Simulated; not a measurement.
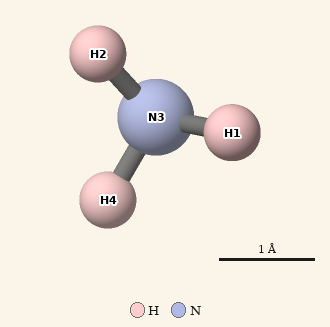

The structure as given in the input (ball-and-stick view, seen at a tilt; atoms are numbered from 1 in the order of the input). Bond lengths as drawn: H–N 1.01 to 1.02 Å.

**Run report: NH3, geometry relaxation**

- system: NH3
- method: RKS PBE0-D4/def2-TZVP

Figures and captions count atoms from 1; the log counts them from 0 in places.

**The input**
```yaml
crystal:
  periodic: [false, false, false]
  atoms:
    - {symbol: H, position_ang: [1.579107, 0.445591, 1.093399]}
    - {symbol: H, position_ang: [2.784726, -0.117414, 0.125125]}
    - {symbol: N, position_ang: [2.014688, 0.537650, 0.179676]}
    - {symbol: H, position_ang: [2.393145, 1.473120, 0.100393]}
basis:
  gaussian: {orbitals: def2-TZVP}
hamiltonian: {xc: pbe0, dispersion: d4}
relax: {f_tol: 0.005, max_steps: 200}
```

Machine: 8 threads of Arm Neoverse V2, 23 GiB of memory available, shared host.

Command:
```bash
dft run in.yaml --threads 8 --pin off --events-out ev --progress --plain --max-ram 19148MiB
```

**What the program printed**
```
Functional definition: PBE0
  name "PBE0"
  cite "Adamo & Barone, J. Chem. Phys. 110, 6158 (1999) doi:10.1063/1.478522"
  cite "Perdew, Burke & Ernzerhof, Phys. Rev. Lett. 77, 3865 (1996) doi:10.1103/PhysRevLett.77.3865"
  parent pbe
  parameter a = 0.25
  parameter kappa = 0.804
  parameter beta = 0.06672455060314922
  exchange = (1 - a)*pbe_x(kappa = kappa, mu = beta*pi^2/3) + a*exact_x
  correlation = pbe_c(beta = beta)
287 factors; their error is unknown
mean field evaluation 1: about -1532.4485 eV, gradient 5.4e1 eV
mean field evaluation 2: about -1527.9901 eV, gradient 6.8e1 eV
mean field evaluation 4: about -1537.7983 eV, gradient 1.3e-1 eV
mean field evaluation 8: about -1537.7966 eV, gradient 2.2e-1 eV
mean field -1537.79669536 eV, -56.5129861984 hartree, gradient 6.9e-5 eV, S^2 0.000000; 0 other end points of the search recorded, 0 dependent functions left out
the calculation of the forces begins
reference -1537.79671174 eV, -56.5129868006 hartree; 5, 5 occupied and 44, 44 virtual orbitals, 287 factors
relax step   1: F+E_penalty+E_count = -1537.80579825 eV  Δ(F+E_penalty+E_count) = +0.000e0 eV  max|allowed force component| = 1.811e-1 eV/Å  Δτ_max = 0.0000 Å  (21 SCF iters, accepted)
these checks for a lower state are left out or cut short: starts, cluster_reference, orbital_swaps, neighbouring_geometries, increment
287 factors; their error is unknown
mean field evaluation 16: about -1537.8004 eV, gradient 5.3e-4 eV
mean field -1537.79874678 eV, -56.5130615868 hartree, gradient 8.6e-6 eV, S^2 0.000000; 0 other end points of the search recorded, 0 dependent functions left out
the calculation of the forces begins
reference -1537.79876311 eV, -56.5130621870 hartree; 5, 5 occupied and 44, 44 virtual orbitals, 287 factors
relax step   2: F+E_penalty+E_count = -1537.80784750 eV  Δ(F+E_penalty+E_count) = -2.049e-3 eV  max|allowed force component| = 8.273e-2 eV/Å  Δτ_max = 0.0073 Å  (26 SCF iters, accepted)
these checks for a lower state are left out or cut short: starts, cluster_reference, orbital_swaps, neighbouring_geometries, increment
287 factors; their error is unknown
mean field -1537.79903300 eV, -56.5130721051 hartree, gradient 8.6e-6 eV, S^2 0.000000; 0 other end points of the search recorded, 0 dependent functions left out
the calculation of the forces begins
reference -1537.79904927 eV, -56.5130727031 hartree; 5, 5 occupied and 44, 44 virtual orbitals, 287 factors
relax step   3: F+E_penalty+E_count = -1537.80816228 eV  Δ(F+E_penalty+E_count) = -3.148e-4 eV  max|allowed force component| = 8.877e-2 eV/Å  Δτ_max = 0.0097 Å  (26 SCF iters, accepted)
these checks for a lower state are left out or cut short: starts, cluster_reference, orbital_swaps, neighbouring_geometries, increment
287 factors; their error is unknown
mean field evaluation 32: about -1537.7993 eV, gradient 4.9e-5 eV
mean field -1537.79931141 eV, -56.5130823366 hartree, gradient 8.6e-6 eV, S^2 0.000000; 0 other end points of the search recorded, 0 dependent functions left out
the calculation of the forces begins
reference -1537.79932769 eV, -56.5130829349 hartree; 5, 5 occupied and 44, 44 virtual orbitals, 287 factors
relax step   4: F+E_penalty+E_count = -1537.80842719 eV  Δ(F+E_penalty+E_count) = -2.649e-4 eV  max|allowed force component| = 1.018e-3 eV/Å  Δτ_max = 0.0021 Å  (26 SCF iters, accepted)
```

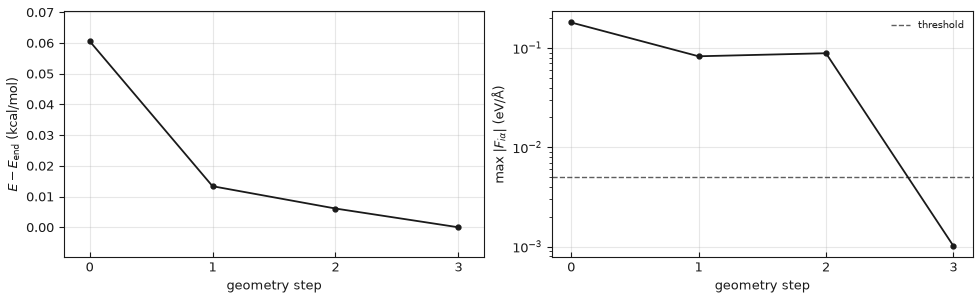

Progress of the relaxation, step by step (the first geometry is step 0 here and step 1 in the log). The energy falls by 0.06 kcal/mol in 3 geometry steps. The largest force component goes from 0.18 to 0.001 eV/Å. N3 moves most after the best rigid fit: 0.013 Å. By element the largest moves are N 0.013 Å, H 0.012 Å. (Atoms are counted from 1 in the order of the input.)

```
287 factors; their error is unknown
mean field -1537.79931141 eV, -56.5130823366 hartree, gradient 8.6e-6 eV, S^2 0.000000; 1 other end points of the search recorded, 0 dependent functions left out
the calculation of the forces begins
reference -1537.79932769 eV, -56.5130829349 hartree; 5, 5 occupied and 44, 44 virtual orbitals, 287 factors
Total energy: -1537.80844347 eV, -56.5134179334 hartree
Atom 0 at     1.589819     0.447743     1.089170 Å, force     0.000847     0.000098    -0.000728 eV/Å
Atom 1 at     2.782592    -0.112772     0.132215 Å, force    -0.000755     0.000597     0.000479 eV/Å
Atom 2 at     2.005577     0.535415     0.170047 Å, force     0.000324     0.000323    -0.000157 eV/Å
Atom 3 at     2.393679     1.468561     0.107161 Å, force    -0.000415    -0.001018     0.000406 eV/Å
Dipole moment:     0.234410     0.061711     0.256019 e Å
```

**Trajectory as extended XYZ (Å, eV, eV/Å), 4 frames, from step=1 to step=4**
```
4
Properties=species:S:1:pos:R:3:forces:R:3 step=1 energy=-1537.80580
H     1.5791    0.4456    1.0934    0.1738   0.0343  -0.1811
H     2.7847   -0.1174    0.1251   -0.0292   0.0496   0.0724
N     2.0147    0.5376    0.1797   -0.1474  -0.0376   0.0413
H     2.3931    1.4731    0.1004    0.0028  -0.0464   0.0674
4
Properties=species:S:1:pos:R:3:forces:R:3 step=2 energy=-1537.80785
H     1.5854    0.4468    1.0899    0.0452   0.0087  -0.0087
H     2.7829   -0.1150    0.1290    0.0189   0.0015   0.0315
N     2.0106    0.5367    0.1757   -0.0827  -0.0196  -0.0517
H     2.3928    1.4704    0.1040    0.0187   0.0095   0.0289
4
Properties=species:S:1:pos:R:3:forces:R:3 step=3 energy=-1537.80816
H     1.5893    0.4476    1.0906    0.0403   0.0087  -0.0888
H     2.7837   -0.1133    0.1323   -0.0613   0.0486   0.0032
N     2.0043    0.5351    0.1685    0.0518   0.0116   0.0805
H     2.3944    1.4695    0.1072   -0.0308  -0.0689   0.0051
4
Properties=species:S:1:pos:R:3:forces:R:3 step=4 energy=-1537.80843
H     1.5898    0.4477    1.0892    0.0008   0.0001  -0.0007
H     2.7826   -0.1128    0.1322   -0.0008   0.0006   0.0005
N     2.0056    0.5354    0.1700    0.0003   0.0003  -0.0002
H     2.3937    1.4686    0.1072   -0.0004  -0.0010   0.0004
```

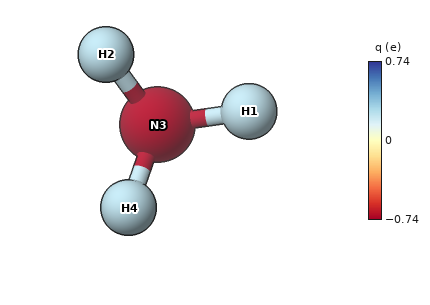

Mulliken charges, as the colour of each atom (ball-and-stick view, seen on its broad side; atoms are numbered from 1 in the order of the input; Mulliken charges depend strongly on the basis). By element: H +0.23 and N −0.70 e.

**Key numbers**

| quantity | value |
| --- | --- |
| outcome | converged |
| total energy | −1537.8084 eV |
| mean-field energy | −1537.7993 eV |
| dispersion energy | −0.0091 eV |
| SCF solution under orbital rotations | stable |
| largest force (length of the vector) at the end | 0.001 eV/Å |
| dipole moment | 1.69 D |
| peak memory | 0.56 GiB |

Time and hardware: the PBE0-D4/def2-TZVP relaxation behind this (4 atoms in its input) needed 0.5 s (wall time) on 8 threads of Arm Neoverse V2. The machine was shared with other jobs. The program was a development build.
